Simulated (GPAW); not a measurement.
## CaMg2Bi2 (P-3m1): G0W0 on several meshes in GPAW

Aim: the GW shift of CaMg2Bi2 (P-3m1) against the k mesh.

Program: GPAW 26.7.0. Level of theory: LDA and many-body steps on it, plane waves. Results are calculated unless marked as measured.

## Step 1: Set-up

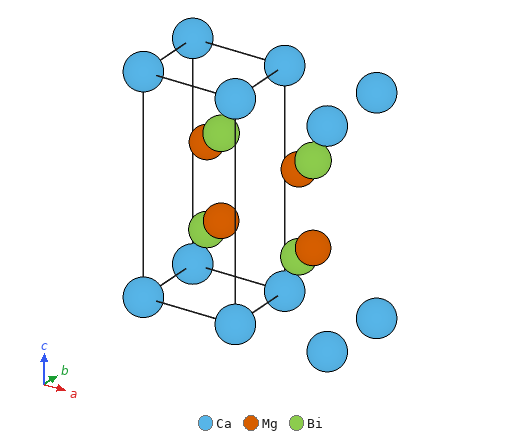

The cell as given, slightly off an axis (calcium blue, magnesium orange, bismuth green). 2×1×1 cells are drawn. Some periodic images of atoms are drawn too.

As a file:

```xyz
5
Lattice="4.7300 0.0000 0.0000 -2.3650 4.0963 0.0000 0.0000 0.0000 7.6800" Properties=species:S:1:pos:R:3 pbc="T T T"
Ca    0.0000    0.0000    0.0000
Mg    0.0000    2.7309    4.8376
Mg    2.3650    1.3654    2.8424
Bi    0.0000    2.7309    1.8601
Bi    2.3650    1.3654    5.8199
```

The cell and positions come from the Crystallography Open Database and are kept as given unless a step says otherwise. Spin-orbit coupling is left out unless a step names it.

## Step 2: Empty states on the mesh, 3×3×2 mesh, 251 bands

This step: GPAW 26.7.0; DFT, LDA, plane waves, PAW.

The sums over transitions need many empty states on a uniform mesh; this step solves for them.

run.py reads:

```python
import json
import numpy as np
from gpaw.mpi import world
from gpaw import GPAW

calc = GPAW('gs.gpw').fixed_density(kpts={'size': (3, 3, 2), 'gamma': True},
    parallel={'domain': 1, 'band': 1},
    txt='nscf.txt')
calc.diagonalize_full_hamiltonian(nbands=251)
calc.write('full.gpw', mode='all')
res = {}
kpts = calc.get_ibz_k_points()
res['kpts'] = kpts
res['eigenvalues'] = [calc.get_eigenvalues(kpt=k) for k in range(len(kpts))]
res['n_electrons'] = calc.get_number_of_electrons()

if world.rank == 0:
    with open('result.json', 'w') as f:
        json.dump(res, f, default=lambda x: x.tolist())
```

Launch:

```sh
> mpirun -n 4 gpaw python run.py
```

Numbers of over 12 decimals in the logs are rounded to 6 here.

The program printed:

```text
Diagonalizing LCAO Hamiltonian
Converting LCAO to pw mode
convergence criteria:
- Maximum integral of absolute [eigenst]ate change: 4e-08 eV^2 / valence electron
maximum number of iterations: 100

SCF iterations
|iter     |     time |      energy | eigst |  dens |
|iter:   1|  |             | +0.49 |       |
|iter:   2|  |             | +0.19 |       |
|iter:   3|  |             | -0.11 |       |
[...]
|iter:  48|  |             | -6.18 |       |
|iter:  49|  |             | -6.26 |       |
[... further lines of this kind ...]
|iter:  68|  |             | -7.98c|       |
SCF steps: 68
  __  _  _
 | _ |_)|_||  |
 |__||  | ||/\| - 26.7.0

Input parameters:
  mode=PW(ecut=450.000000),
  convergence={'density': 1e-06, 'bands': -3},
  gpts=array([24, 24, 40]),
  kpts=MonkhorstPack(size=(3, 3, 2), gamma=True),
  maxiter=100,
  nbands=38,
  occupations=Occupations(name='fermi-dirac', width=0.001, fixmagmom=False),
  parallel={'domain': 1, 'band': 1},
  xc=XC(name='LDA')
Matrix size: 3273x3273
# Writing to full.gpw (mode='all')
  [... matrices ...]

timing:  # [seconds]
  Total: 27.602  # ━━━━━━━━━━━━━━━━━━━━━━━━━━━━━━━━━━━━━━━━━━━━━━━━━━━━━━━━━━
```

It took 41 s on 4 MPI ranks of AMD EPYC 9R14 (Zen 4), shared host; peak memory 3.5 GiB.

Numbers from this step:

- gap: 0.5314 eV
- k of the valence top: 0, 0, 0
- k of the conduction bottom: 0, 0, 0
- least direct gap: 0.5314 eV
- k points computed: 6
- lowest point of the top converged band, above the valence top: 65.9942 eV

On this mesh the gap is 0.531 eV.

## Step 3: 3×3×2

G0W0 replaces the xc potential by the self-energy, built once from these orbitals. Only a window of levels is corrected, while the sums run over the empty bands that the input names.

This step: G0W0 on LDA, plane waves, PAW.

run.py reads:

```python
import json
import numpy as np
from gpaw.mpi import world
from gpaw.response.g0w0 import G0W0

gw = G0W0('full.gpw',
    filename='gw',
    kpts=[0],
    bands=(28, 32),
    ecut=48,
    nbands=112,
    integrate_gamma='WS',
    ppa=True)
gw.calculate()
res = {mode: {k: v for k, v in r.items() if k != 'sigma_eskwn'}
       for mode, r in gw.all_results.items()}

if world.rank == 0:
    with open('result.json', 'w') as f:
        json.dump(res, f, default=lambda x: x.tolist())
```

Launch:

```sh
> mpirun -n 4 gpaw python run.py
```

The program printed:

```text
Using integrator: PointIntegrator
FrequencyGridDescriptor(from 0.000+0.000j to 0.000+27.211j eV, 2 points)
Nonperiodic BCs:  [False False False]
Using integrator: PointIntegrator
FrequencyGridDescriptor(from 0.000+0.000j to 0.000+27.211j eV, 2 points)
Nonperiodic BCs:  [False False False]
  ___  _ _ _
 |   || | | |
 | | || | | |
 |__ ||_____|
 |___|

BZ k-points: Symmetries present (total): 12

  [... matrices ...]
18 k-points: 3 x 3 x 2 Monkhorst-Pack grid + [0.000000,0.000000,1/4]
6 k-points in the irreducible part of the Brillouin zone
       k-points in crystal coordinates                weights
   0:     0.00000000    0.00000000    0.00000000          1/18
   1:     0.00000000    0.00000000    0.50000000          1/18
   2:     0.33333333    0.00000000    0.00000000          6/18
   3:     0.33333333    0.00000000    0.50000000          6/18
   4:     0.33333333    0.33333333    0.00000000          2/18
   5:     0.33333333    0.33333333    0.50000000          2/18

Distributing spins, k-points and bands (1 x 1 x 4) over 4 processes
Number of blocks: 1

Quasi particle states:
k-points (IBZ indices): [0]
Band range: (28, 32)
  [... matrices ...]
Computational parameters:
Plane wave cut-off: 48 eV
Number of bands: 112
Coulomb cutoff: None
Broadening: 0.1 eV

fxc modes: GW
Kernel: RPA
Using Godby-Needs plasmon-pole approximation:
  Fitting energy: i*E0, E0 = 1.000 Hartree
Summing all q:

Calculating screened Coulomb potential
No Coulomb truncation
FrequencyGridDescriptor(from 0.000+0.000j to 0.000+27.211j eV, 2 points)
Removing empty qpoint cache files...

Calculating chi0 body with:
    Ground state adapter containing:
    Number of spins: 1
    Number of kpoints: 18
    Number of irreducible kpoints: 6
    Number of completely occupied states: 30
    Number of partially occupied states: 30
    Occupied states memory: 10.546875 M / cpu

    Linear response parametrization:
    q_c: [0.0, 0.0, 0.0]
    Number of frequency points: 2
    Planewave cutoff: 48.0
    Number of bands: 112
    Number of planewaves: 111
    Broadening (eta): 1e-06
    comm.size: 4
    kncomm.size: 4
    blockcomm.size: 1

    Memory estimate of potentially large arrays:
        chi0_wGG: 0.376007 M / cpu
Integrating chi0 body.

Symmetries of q_c:
    Direct symmetries (Uq -> q): 12
    Indirect symmetries (TUq -> q): 0
In total 12 allowed symmetries.

  [... matrices ...]
6 groups of equivalent kpoints. 66.666667% reduction.

Integral kind: response function
Integrating chi0 head and wings.

Symmetries of q_c:
    Direct symmetries (Uq -> q): 12
    Indirect symmetries (TUq -> q): 0
In total 12 allowed symmetries.

  [... matrices ...]
6 groups of equivalent kpoints. 66.666667% reduction.

Integral kind: response function wings

Calculating chi0 body with:
    Ground state adapter containing:
    Number of spins: 1
    Number of kpoints: 18
    Number of irreducible kpoints: 6
    Number of completely occupied states: 30
    Number of partially occupied states: 30
    Occupied states memory: 10.546875 M / cpu

[... the further q-points ...]

Results:
f:      Occupation numbers
eps:     KS-eigenvalues [eV]
vxc:     KS vxc [eV]
exx:     Exact exchange [eV]
sigma:   Self-energies [eV]
dsigma:  Self-energy derivatives
Z:       Renormalization factors
qp:      QP-energies [eV]

k-point 0 (0): (0.000, 0.000, 0.000)                GW
band       f     eps     vxc     exx   sigma  dsigma       Z      qp
                                                                   GW
  28   1.000   4.512 -13.030 -14.193   1.372  -0.264   0.791   4.678
  29   1.000   4.616 -13.050 -13.881   1.133  -0.263   0.792   4.856
  30   0.000   5.148 -12.106  -8.058  -3.023  -0.256   0.796   5.964
  31   0.000   5.517 -10.918  -6.849  -3.315  -0.269   0.788   6.112
```

The job ended after 16 s (4 MPI ranks; peak memory 1.5 GiB).

This step gave:

| Quantity | Value |
| --- | --- |
| G0W0 gap on the points computed | 1.108 eV |
| least direct G0W0 gap on the computed points | 1.108 eV |
| Z at the valence top | 0.7915 |
| Z at the conduction bottom | 0.7961 |
| starting gap on the mesh | 0.5314 eV |
| k of the valence top | 0, 0, 0 |
| k of the conduction bottom | 0, 0, 0 |

The gap on the mesh goes from 0.53 eV to 1.11 eV, a correction of +0.58 eV.

## Step 4: Empty states on the mesh, 3×3×1 mesh, 122 bands

This step: DFT, LDA, plane waves, PAW.

run.py reads:

```python
import json
import numpy as np
from gpaw.mpi import world
from gpaw import GPAW

calc = GPAW('gs.gpw').fixed_density(kpts={'size': (3, 3, 1), 'gamma': True},
    nbands=142,
    convergence={'bands': 122},
    txt='nscf.txt')
calc.write('full.gpw', mode='all')
res = {}
kpts = calc.get_ibz_k_points()
res['kpts'] = kpts
res['eigenvalues'] = [calc.get_eigenvalues(kpt=k) for k in range(len(kpts))]
res['n_electrons'] = calc.get_number_of_electrons()

if world.rank == 0:
    with open('result.json', 'w') as f:
        json.dump(res, f, default=lambda x: x.tolist())
```

Launch:

```sh
> mpirun -n 4 gpaw python run.py
```

The program printed:

```text
Diagonalizing LCAO Hamiltonian
Converting LCAO to pw mode
convergence criteria:
- Maximum integral of absolute [eigenst]ate change: 4e-08 eV^2 / valence electron
maximum number of iterations: 100

SCF iterations
|iter     |     time |      energy | eigst |  dens |
|iter:   1|  |             | +3.65 |       |
|iter:   2|  |             | +2.35 |       |
|iter:   3|  |             | +1.27 |       |
[...]
|iter:  11|  |             | -6.01 |       |
|iter:  12|  |             | -6.91 |       |
|iter:  13|  |             | -7.55c|       |
SCF steps: 13
  __  _  _
 | _ |_)|_||  |
 |__||  | ||/\| - 26.7.0

Input parameters:
  mode=PW(ecut=450.000000),
  convergence={'bands': 122},
  gpts=array([24, 24, 40]),
  kpts=MonkhorstPack(size=(3, 3, 1), gamma=True),
  maxiter=100,
  nbands=142,
  occupations=Occupations(name='fermi-dirac', width=0.001, fixmagmom=False),
  parallel={},
  xc=XC(name='LDA')
# Writing to full.gpw (mode='all')
  [... matrices ...]

timing:  # [seconds]
  Total: 0.054  # ━━━━━━━━━━━━━━━━━━━━━━━━━━━━━━━━━━━━━━━━━━━━━━━━━━━━━━━━━━━
```

The job ended after 9.5 s (4 MPI ranks; peak memory 0.76 GiB).

Numbers from this step:

```yaml
gap: 0.5314 eV
k_of_the_valence_top: 0, 0, 0
k_of_the_conduction_bottom: 0, 0, 0
least_direct_gap: 0.5314 eV
k_points_computed: 3
lowest_point_of_the_top_converged_band_above_the_valence_top: 33.04 eV
```

On this mesh the gap is 0.531 eV.

## Step 5: 3×3×1

This step: G0W0 on LDA, plane waves, PAW.

run.py reads:

```python
import json
import numpy as np
from gpaw.mpi import world
from gpaw.response.g0w0 import G0W0

gw = G0W0('full.gpw',
    filename='gw',
    kpts=[0],
    bands=(28, 32),
    ecut=48,
    nbands=112,
    integrate_gamma='WS',
    ppa=True)
gw.calculate()
res = {mode: {k: v for k, v in r.items() if k != 'sigma_eskwn'}
       for mode, r in gw.all_results.items()}

if world.rank == 0:
    with open('result.json', 'w') as f:
        json.dump(res, f, default=lambda x: x.tolist())
```

Launch:

```sh
> mpirun -n 4 gpaw python run.py
```

The program printed:

```text
Using integrator: PointIntegrator
FrequencyGridDescriptor(from 0.000+0.000j to 0.000+27.211j eV, 2 points)
Nonperiodic BCs:  [False False False]
Using integrator: PointIntegrator
FrequencyGridDescriptor(from 0.000+0.000j to 0.000+27.211j eV, 2 points)
Nonperiodic BCs:  [False False False]
  ___  _ _ _
 |   || | | |
 | | || | | |
 |__ ||_____|
 |___|

BZ k-points: Symmetries present (total): 12

  [... matrices ...]
9 k-points: 3 x 3 x 1 Monkhorst-Pack grid
3 k-points in the irreducible part of the Brillouin zone
       k-points in crystal coordinates                weights
   0:     0.00000000    0.00000000    0.00000000          1/9
   1:     0.33333333    0.00000000    0.00000000          6/9
   2:     0.33333333    0.33333333    0.00000000          2/9

Distributing spins, k-points and bands (1 x 1 x 4) over 4 processes
Number of blocks: 1

Quasi particle states:
k-points (IBZ indices): [0]
Band range: (28, 32)
  [... matrices ...]
Computational parameters:
Plane wave cut-off: 48 eV
Number of bands: 112
Coulomb cutoff: None
Broadening: 0.1 eV

fxc modes: GW
Kernel: RPA
Using Godby-Needs plasmon-pole approximation:
  Fitting energy: i*E0, E0 = 1.000 Hartree
Summing all q:

Calculating screened Coulomb potential
No Coulomb truncation
FrequencyGridDescriptor(from 0.000+0.000j to 0.000+27.211j eV, 2 points)
Removing empty qpoint cache files...

Calculating chi0 body with:
    Ground state adapter containing:
    Number of spins: 1
    Number of kpoints: 9
    Number of irreducible kpoints: 3
    Number of completely occupied states: 30
    Number of partially occupied states: 30
    Occupied states memory: 10.546875 M / cpu

    Linear response parametrization:
    q_c: [0.0, 0.0, 0.0]
    Number of frequency points: 2
    Planewave cutoff: 48.0
    Number of bands: 112
    Number of planewaves: 111
    Broadening (eta): 1e-06
    comm.size: 4
    kncomm.size: 4
    blockcomm.size: 1

    Memory estimate of potentially large arrays:
        chi0_wGG: 0.376007 M / cpu
Integrating chi0 body.

Symmetries of q_c:
    Direct symmetries (Uq -> q): 12
    Indirect symmetries (TUq -> q): 0
In total 12 allowed symmetries.

  [... matrices ...]
3 groups of equivalent kpoints. 66.666667% reduction.

Integral kind: response function
Integrating chi0 head and wings.

Symmetries of q_c:
    Direct symmetries (Uq -> q): 12
    Indirect symmetries (TUq -> q): 0
In total 12 allowed symmetries.

  [... matrices ...]
3 groups of equivalent kpoints. 66.666667% reduction.

Integral kind: response function wings

Calculating chi0 body with:
    Ground state adapter containing:
    Number of spins: 1
    Number of kpoints: 9
    Number of irreducible kpoints: 3
    Number of completely occupied states: 30
    Number of partially occupied states: 30
    Occupied states memory: 10.546875 M / cpu

[... the further q-points ...]

Results:
f:      Occupation numbers
eps:     KS-eigenvalues [eV]
vxc:     KS vxc [eV]
exx:     Exact exchange [eV]
sigma:   Self-energies [eV]
dsigma:  Self-energy derivatives
Z:       Renormalization factors
qp:      QP-energies [eV]

k-point 0 (0): (0.000, 0.000, 0.000)                GW
band       f     eps     vxc     exx   sigma  dsigma       Z      qp
                                                                   GW
  28   1.000   4.512 -13.030 -14.239   1.476  -0.268   0.789   4.722
  29   1.000   4.616 -13.050 -14.031   1.312  -0.271   0.787   4.877
  30   0.000   5.148 -12.106  -7.919  -3.202  -0.261   0.793   5.929
  31   0.000   5.517 -10.918  -6.900  -3.318  -0.271   0.787   6.068
```

Elapsed: 8.5 s, on 4 MPI ranks; peak memory 1.4 GiB; 33 s of CPU time.

This step gave:

```
G0W0 gap on the points computed              : 1.051 eV
least direct G0W0 gap on the computed points : 1.051 eV
Z at the valence top                         : 0.7870
Z at the conduction bottom                   : 0.7930
starting gap on the mesh                     : 0.5314 eV
k of the valence top                         : 0, 0, 0
k of the conduction bottom                   : 0, 0, 0
```

Against G0W0 in GPAW (3×3×2 mesh, 112 bands, screening to 48 eV, Godby-Needs plasmon pole), the gap moves by −0.057 eV.

## Step 6: The runs together

Times are wall times on 4 MPI ranks of AMD EPYC 9R14 (Zen 4), shared host, good to a factor of about two.

```tsv
run	mesh	bands	screening cutoff (eV)	DFT gap (eV)	gap on the mesh (eV)	direct (eV)	time
3×3×2	3×3×2	112	48	0.531	1.108	1.108	16 s
3×3×1	3×3×1	112	48	0.531	1.051	1.051	8.5 s
```

## Step 7: Summary of results

```yaml
3x3x2: 1.108 eV
3x3x1: 1.051 eV
known_limits: not at the basis limit; no spin-orbit coupling; coarse k mesh
```

In words: 3×3×1: −0.057 eV against 3×3×2. Bands and cutoff are finite, so the gap is not at the basis limit. The miss can reach some tenths of an eV and take either sign; the mesh is an error of its own. These stock PAW sets were not made for GW. In the G0W0 runs levels were corrected at 1 k point alone, so a gap called «on the mesh» is the least over those, and an edge elsewhere would be missed. The 3×3×2 mesh is coarse for this cell, which bears on the long-range parts of exchange and screening. Mesh or cutoff lie under what a gap needs, so these runs test behaviour and cost; their gaps are not to be quoted. Where an edge is built on 6p states of lead, bismuth or thallium, scalar-relativistic gaps usually stand too wide, by a few tenths to over one eV. The many-body steps are scalar-relativistic: spin-orbit coupling is not in them.

[Paths, hosts, dates, memory and timing lines, banners, echoed tables and standing remarks are left out of the program output.]

[Logs are printed without paths, hosts, clocks, repeated set-up lines and the standing remarks that a program may print on its own settings, such as how far it seeks lower states.]

[Runs of the session that timed out or met a known fault of the program may be left out.]

[Hosts, paths, dates, database ids (printed as entryN), source tags and the programs' standing remarks are cut or masked in the printed files.]
